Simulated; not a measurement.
## Geometry relaxation of CoO (part 1 of 2)

CoO (4 atoms in the cell), computed with DFT PBE, scalar-relativistic, plane waves, PAW, spin-polarised.

The structure derives from a Materials Project entry. It belongs to a series of runs on one base structure; here: volume × 1.03, shape and atoms relaxed. Figures and captions count atoms from 1; the log counts them from 0 in places.

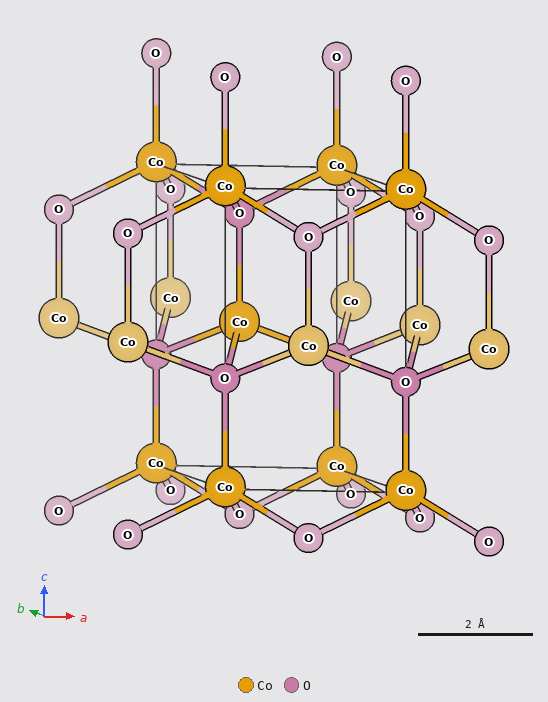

*The structure as given in the input (ball-and-stick view of the cell of the calculation, seen slightly off an axis; neighbours outside the cell are drawn fainter).*

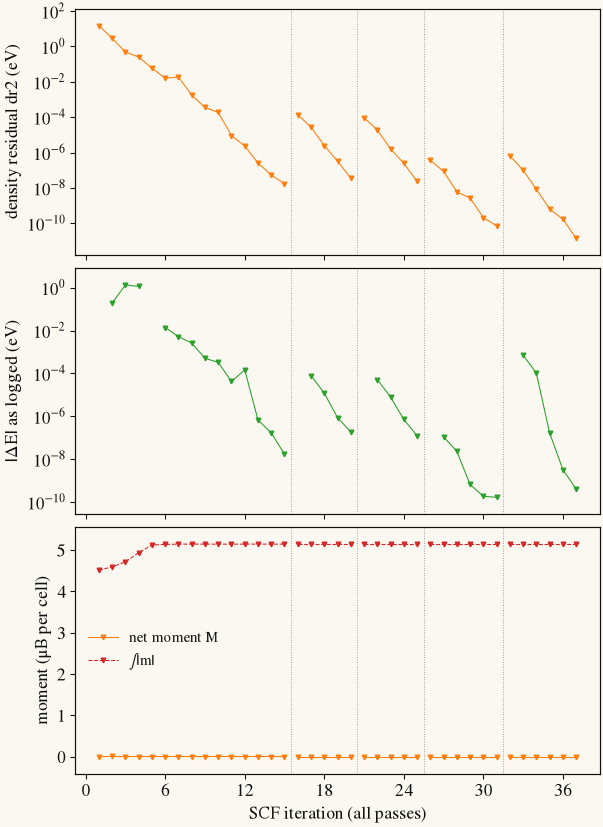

*Convergence of the self-consistent field: density residual dr2, size of the energy change and magnetic moment against the SCF iteration. The dotted lines part the SCF passes of the relaxation: geometry steps, rejected trials and re-solves on a re-selected basis.*

The 5 passes take 5 to 15 iterations each, 37 in all. The net moment stays at 0.0 μB per cell.

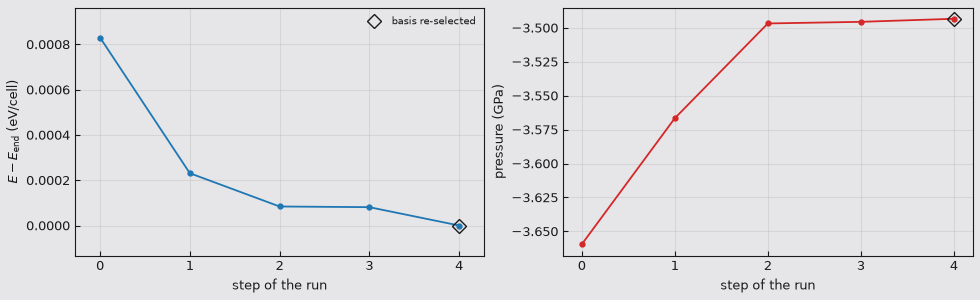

*Progress of the relaxation, step by step (the first geometry is step 0 here and step 1 in the log).*

After 3 geometry steps the energy has fallen by 0.7 meV per cell of the calculation. The largest force component goes from 0.023 to 0.004 eV/Å. Pressure: −3.66 GPa at the start and −3.49 GPa at the end. The largest moves relative to the cell, 0.004 Å, are those of Co1, Co2, O3 and O4. By element the largest moves are O 0.004 Å, Co 0.004 Å. The space group stays P6_3mc (No. 186). A last SCF at the same geometry on a re-selected plane-wave basis shifts the energy by −0.1 meV per cell of the calculation. (Atoms are counted from 1 in the order of the input.)

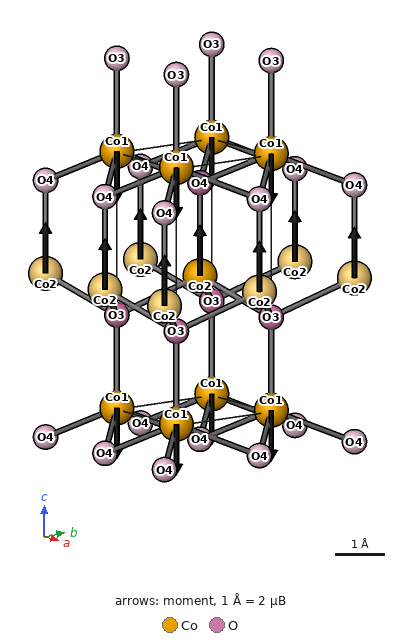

*Magnetic moments of the sites as black arrows (ball-and-stick view of the cell of the calculation, seen slightly off an axis; neighbours outside the cell are drawn fainter; atoms are numbered from 1 in the order of the input); small moments hardly show. The run is collinear, so the axis drawn is arbitrary.*

Site moments: Co1 (−2.15 μB); Co2 (2.15 μB); O4 (−0.15 μB); O3 (0.15 μB). They are counted near the atoms and needn't add up to the moment of the cell.

The input and output of the run follow.

### Input file
```yaml
crystal:
  lattice:
    - [3.1987486593, 0.0, 0.0]
    - [-1.5993743297, 2.7701975992, 0.0]
    - [0.0, 0.0, 5.3408668751]
  atoms:
    - { symbol: Co, position: [0.0, 0.0, 0.0071360796], spin: -2.32 }
    - { symbol: Co, position: [0.3333333333, 0.6666666667, 0.5071361012], spin: 2.32 }
    - { symbol: O, position: [0.0, 0.0, 0.3678642996], spin: 0.17 }
    - { symbol: O, position: [0.3333333333, 0.6666666667, 0.8678645196], spin: -0.17 }
basis:
  ecutwfc: 420
kpoints:
  mp_grid: { grid: [12, 12, 8] }
hamiltonian:
  xc: pbe
scf:
  occupations: { method: gaussian, width: 0.01 }
output:
  forces: true
  stress: true
  eigenvalues: true
  populations: true
magnetization:
  spin_polarized: true
relax:
  adjacent_minimum: "off"
  f_tol: 0.01
  max_steps: 30
  cell: { stress_tol: 0.1, fix: [volume] }
```

Launch command:
```bash
dft run input.yaml --threads 1 --pin off --max-ram 2560MiB --backend cpu --events-out ev --progress --plain --runs-dir out
```

### Output
```
Engine: dft, x86_64-unknown-linux-gnu
Pseudopotentials: kind: paw
Pseudopotential: Co, paw, valence charge 17, recommended cutoff 420 eV (normal), Co.paw
Pseudopotential: O, paw, valence charge 6, recommended cutoff 420 eV (normal), O.paw
Functional definition: PBE
  parameter kappa = 0.804
  parameter beta = 0.06672455060314922
  exchange = pbe_x(kappa = kappa, mu = beta*pi^2/3)
  correlation = pbe_c(beta = beta)
Crystal: 4 atoms, lattice volume = 47.326 Å³
Basis set: ecut = 420 eV, 953 PW (Γ), exchange–correlation on 48×48×72 points (8 copies of the dense FFT grid, shifted against one another)
Bands: 31, of which v1, the nominal top of the filled ones, is band 23 counted from 1 (22 counted from 0)
Symmetry: 6 space group operations
Space group: P3m1 (ITA 156), of the structure as read, at distance tolerance 3.6e-5 Å
Magnetic group: BNS 186.206 (UNI 1436), of the structure as read, at distance tolerance 3.6e-5 Å
k-points: 131 of 1152 (time reversal used)
Non-local potential: Co, projectors of the file, l = 0: 3, l = 1: 2, l = 2: 3, l = 3: 1
Non-local potential: O, projectors of the file, l = 0: 2, l = 1: 2, l = 2: 1
PAW form: soft (Blöchl's): semilocal exchange-correlation on the pseudo side does not see the compensation charge
PAW one-centre angular grid: Co, 590 points (default); XC on 64 Gauss nodes
PAW one-centre angular grid: O, 110 points (default); XC on 64 Gauss nodes
Initial density: superposition of atomic densities (chi_scale 0.1, normalization cell, long waves kept (reshape's long-wave potential 0.00 eV rms))
Starting moments: Σ|m| = 4.98 μB on 4 of 4 sites
Starting magnetic order: altermagnet, g-wave, bulk spin-momentum locking; spin-degenerate planes through Γ normal to [0 0 1], [1 -1 0], [1 2 0], [2 1 0] of the run's lattice
Initial wavefunctions: pseudopotential atomic-orbital guess
Functional: x = pbe(κ = 0.804, μ = 0.2195149727645171), c = pbe(β = 0.06672455060314922)
SCF iter   1: F=—  HF=-11381.986828 eV  |F-HF|=—  |Δ(HF+E_count)|=         —  Δρ=1.03e-1 (↑1.03e-1 ↓1.03e-1)  dr2=1.49e1  dr2_m=1.45e-1  M=-0.001 μB ∫|m|=4.511 μB  β_m=0.30  ethr=3.10e-3  ⟨swp⟩=5.0  Hψ=30268  notcnv=0
Mixer restart at iter 1: flushing history
preconditioner: auto → Kerker (q_TF=auto, 2.715 Å⁻¹)  [metal: Δε(μ)=0.002 eV  Ē_g=10.446 eV  σ=0.010 eV  W_gap=0.13  n_scr=22 (ndim 8)  ℏωp=29.6 eV  f_vac=0.000  D(μ)=5.15/eV (n_scr^D=66)]
spin=Collinear: Kerker preconditioning applied to the charge; magnetization (m = ρ↑ − ρ↓) channel mixes plain (no charge-response kernel on spin).
SCF iter   2: F=—  HF=-11382.180838 eV  |F-HF|=—  |Δ(HF+E_count)|=   1.94e-1  Δρ=4.26e-2 (↑4.26e-2 ↓4.26e-2)  dr2=2.91e0  dr2_m=8.93e-2  M=0.001 μB ∫|m|=4.591 μB  β_m=0.39  ethr=3.10e-3  ⟨swp⟩=3.0  Hψ=19016  notcnv=0  defer=702
SCF iter   3: F=—  HF=-11383.521459 eV  |F-HF|=—  |Δ(HF+E_count)|=    1.34e0  Δρ=2.22e-2 (↑2.22e-2 ↓2.22e-2)  dr2=4.90e-1  dr2_m=5.56e-2  M=0.000 μB ∫|m|=4.712 μB  β_m=0.64  ethr=3.10e-3  ⟨swp⟩=2.1  Hψ=12729  notcnv=0  defer=708
SCF iter   4: F=—  HF=-11384.665970 eV  |F-HF|=—  |Δ(HF+E_count)|=    1.14e0  Δρ=1.79e-2 (↑1.77e-2 ↓1.79e-2)  dr2=2.54e-1  dr2_m=4.86e-2  M=0.000 μB ∫|m|=4.933 μB  β_m=0.82  ethr=1.07e-3  ⟨swp⟩=2.1  Hψ=13977  notcnv=0  defer=702
SCF iter   5: F=—  HF=-11384.872581 eV  |F-HF|=—  |Δ(HF+E_count)|=         —  Δρ=8.70e-3 (↑8.70e-3 ↓7.06e-3)  dr2=5.98e-2  dr2_m=1.37e-2  M=0.000 μB ∫|m|=5.119 μB  β_m=0.82  ethr=5.52e-4  ⟨swp⟩=2.0  Hψ=12841  notcnv=0  defer=702
Mixer restart at iter 5: flushing history
SCF iter   6: F=—  HF=-11384.886309 eV  |F-HF|=—  |Δ(HF+E_count)|=   1.37e-2  Δρ=4.61e-3 (↑2.90e-3 ↓4.61e-3)  dr2=1.60e-2  dr2_m=2.12e-3  M=0.000 μB ∫|m|=5.135 μB  β_m=0.91  ethr=1.30e-4  ⟨swp⟩=2.0  Hψ=15525  notcnv=0  defer=719
SCF iter   7: F=—  HF=-11384.891514 eV  |F-HF|=—  |Δ(HF+E_count)|=   5.21e-3  Δρ=4.27e-3 (↑4.27e-3 ↓3.88e-3)  dr2=1.87e-2  dr2_m=1.55e-4  M=0.000 μB ∫|m|=5.140 μB  β_m=0.77  ethr=3.47e-5  ⟨swp⟩=2.5  Hψ=15449  notcnv=0  defer=719
SCF iter   8: F=—  HF=-11384.888924 eV  |F-HF|=—  |Δ(HF+E_count)|=   2.59e-3  Δρ=1.11e-3 (↑1.11e-3 ↓9.01e-4)  dr2=1.77e-3  dr2_m=1.86e-5  M=0.000 μB ∫|m|=5.142 μB  β_m=0.77  ethr=3.47e-5  ⟨swp⟩=2.7  Hψ=15708  notcnv=0  defer=722
SCF iter   9: F=—  HF=-11384.889430 eV  |F-HF|=—  |Δ(HF+E_count)|=   5.06e-4  Δρ=4.65e-4 (↑4.65e-4 ↓4.21e-4)  dr2=3.60e-4  dr2_m=1.29e-5  M=0.000 μB ∫|m|=5.141 μB  β_m=0.89  ethr=3.84e-6  ⟨swp⟩=2.6  Hψ=13777  notcnv=0  defer=722
SCF iter  10: F=—  HF=-11384.889758 eV  |F-HF|=—  |Δ(HF+E_count)|=   3.28e-4  Δρ=4.94e-4 (↑4.94e-4 ↓4.68e-4)  dr2=1.85e-4  dr2_m=1.05e-6  M=0.000 μB ∫|m|=5.140 μB  β_m=0.68  ethr=7.82e-7  ⟨swp⟩=2.8  Hψ=15341  notcnv=0  defer=722
SCF iter  11: F=—  HF=-11384.889716 eV  |F-HF|=—  |Δ(HF+E_count)|=   4.19e-5  Δρ=1.16e-4 (↑1.16e-4 ↓9.86e-5)  dr2=9.20e-6  dr2_m=1.22e-6  M=0.000 μB ∫|m|=5.140 μB  β_m=0.84  ethr=4.03e-7  ⟨swp⟩=2.2  Hψ=14469  notcnv=0  defer=722
SCF iter  12: F=—  HF=-11384.889569 eV  |F-HF|=—  |Δ(HF+E_count)|=   1.46e-4  Δρ=4.59e-5 (↑4.59e-5 ↓4.46e-5)  dr2=2.35e-6  dr2_m=6.20e-8  M=0.000 μB ∫|m|=5.141 μB  β_m=0.92  ethr=2.00e-8  ⟨swp⟩=2.0  Hψ=14148  notcnv=0  defer=722
SCF iter  13: F=—  HF=-11384.889570 eV  |F-HF|=—  |Δ(HF+E_count)|=   6.69e-7  Δρ=1.53e-5 (↑1.53e-5 ↓1.21e-5)  dr2=2.58e-7  dr2_m=4.38e-9  M=0.000 μB ∫|m|=5.141 μB  β_m=0.96  ethr=5.10e-9  ⟨swp⟩=2.0  Hψ=11524  notcnv=0  defer=722
SCF iter  14: F=—  HF=-11384.889570 eV  |F-HF|=—  |Δ(HF+E_count)|=   1.67e-7  Δρ=6.61e-6 (↑6.36e-6 ↓6.61e-6)  dr2=5.38e-8  dr2_m=4.44e-10  M=0.000 μB ∫|m|=5.141 μB  β_m=0.98  ethr=5.62e-10  ⟨swp⟩=2.0  Hψ=11311  notcnv=0  defer=722
SCF iter  15: F=-11384.889570 eV  HF=-11384.889570 eV  |F-HF|=1.32e-8  |Δ(HF+E_count)|=   1.71e-8  Δρ=3.81e-6 (↑3.81e-6 ↓3.14e-6)  dr2=1.75e-8  dr2_m=2.98e-10  M=0.000 μB ∫|m|=5.141 μB  ethr=1.17e-10  ⟨swp⟩=8.0  Hψ=33606  notcnv=0
SCF 1 converged in 15 iterations: F = -11384.889570 eV  dr2 = 1.75e-8
  greatest PAW one-centre occupation: 1.003 electrons in one spin orbital (limit 2), on the Co atom at site 0 (counted from 0), in its partial waves of l = 1
relax step   1: F+E_penalty+E_count = -11384.88957014 eV  Δ(F+E_penalty+E_count) = +0.000e0 eV  max|allowed force component| = 2.300e-2 eV/Å  Δτ_max = 0.0000 Å  P = -3.660 GPa  Ω = 47.326 Å³  fix = [volume]  reactions: volume -3.660 GPa  (15 SCF iters, dr2 threshold 1.00e-7 eV, accepted)
Initial density: handed on by an earlier stage of this run
Starting moments: Σ|m| = 4.98 μB on 4 of 4 sites; this step starts from the density that it was given
Initial wavefunctions: those handed on with the density
iter 1 solved again at ethr=2.50e-7 eV; its pass at ethr=3.10e-3 eV (dr2=1.15e-4 eV) is discarded
SCF iter   1: F=—  HF=-11384.890079 eV  |F-HF|=—  |Δ(HF+E_count)|=         —  Δρ=7.04e-4 (↑7.04e-4 ↓7.03e-4)  dr2=1.36e-4  dr2_m=1.02e-4  M=0.000 μB ∫|m|=5.141 μB  β_m=0.65  ethr=2.50e-7  ⟨swp⟩=2.6  Hψ=38573  notcnv=0
preconditioner: auto → Resta (q_TF=auto, 2.715 Å⁻¹)  ε∞=8.4  [insulator: Δε(μ)=0.194 eV  Ē_g=10.839 eV  σ=0.010 eV  W_gap=1.00  n_scr=22 (ndim 8)  ℏωp=29.6 eV  f_vac=0.048  D(μ)=0.00/eV (n_scr^D=0)  ε∞_Penn≈8.4]
spin=Collinear: Resta preconditioning applied to the charge; magnetization (m = ρ↑ − ρ↓) channel mixes plain (no charge-response kernel on spin).
SCF iter   2: F=—  HF=-11384.890158 eV  |F-HF|=—  |Δ(HF+E_count)|=   7.91e-5  Δρ=2.85e-4 (↑2.85e-4 ↓2.85e-4)  dr2=2.75e-5  dr2_m=1.54e-5  M=0.000 μB ∫|m|=5.141 μB  β_m=0.65  ethr=2.50e-7  ⟨swp⟩=2.6  Hψ=14001  notcnv=0
SCF iter   3: F=—  HF=-11384.890170 eV  |F-HF|=—  |Δ(HF+E_count)|=   1.20e-5  Δρ=5.31e-5 (↑5.31e-5 ↓5.25e-5)  dr2=2.49e-6  dr2_m=7.79e-8  M=0.000 μB ∫|m|=5.141 μB  β_m=0.58  ethr=5.97e-8  ⟨swp⟩=2.0  Hψ=13083  notcnv=0
SCF iter   4: F=—  HF=-11384.890169 eV  |F-HF|=—  |Δ(HF+E_count)|=   8.63e-7  Δρ=2.13e-5 (↑2.13e-5 ↓2.12e-5)  dr2=3.26e-7  dr2_m=3.86e-8  M=0.000 μB ∫|m|=5.141 μB  β_m=0.79  ethr=5.40e-9  ⟨swp⟩=2.0  Hψ=13620  notcnv=0
SCF iter   5: F=-11384.890169 eV  HF=-11384.890169 eV  |F-HF|=5.64e-10  |Δ(HF+E_count)|=   1.88e-7  Δρ=5.44e-6 (↑5.40e-6 ↓5.44e-6)  dr2=3.55e-8  dr2_m=1.58e-9  M=0.000 μB ∫|m|=5.141 μB  ethr=7.08e-10  ⟨swp⟩=2.2  Hψ=25755  notcnv=0
SCF 2 converged in 5 iterations: F = -11384.890169 eV  dr2 = 3.55e-8
relax step   2: F+E_penalty+E_count = -11384.89016949 eV  Δ(F+E_penalty+E_count) = -5.994e-4 eV  max|allowed force component| = 1.520e-2 eV/Å  Δτ_max = 0.0021 Å  P = -3.567 GPa  Ω = 47.326 Å³  fix = [volume]  reactions: volume -3.567 GPa  (5 SCF iters, dr2 threshold 4.00e-7 eV, accepted)
iter 1 solved again at ethr=1.74e-7 eV; its pass at ethr=3.10e-3 eV (dr2=8.03e-5 eV) is discarded
```

Timing: the PBE fixed-volume relaxation behind this (4 atoms in its input) took 3.9 min of wall time on one thread of Intel Xeon at 2.7 GHz, with a peak memory of 0.61 GiB. The host was shared, and the program was a development build.
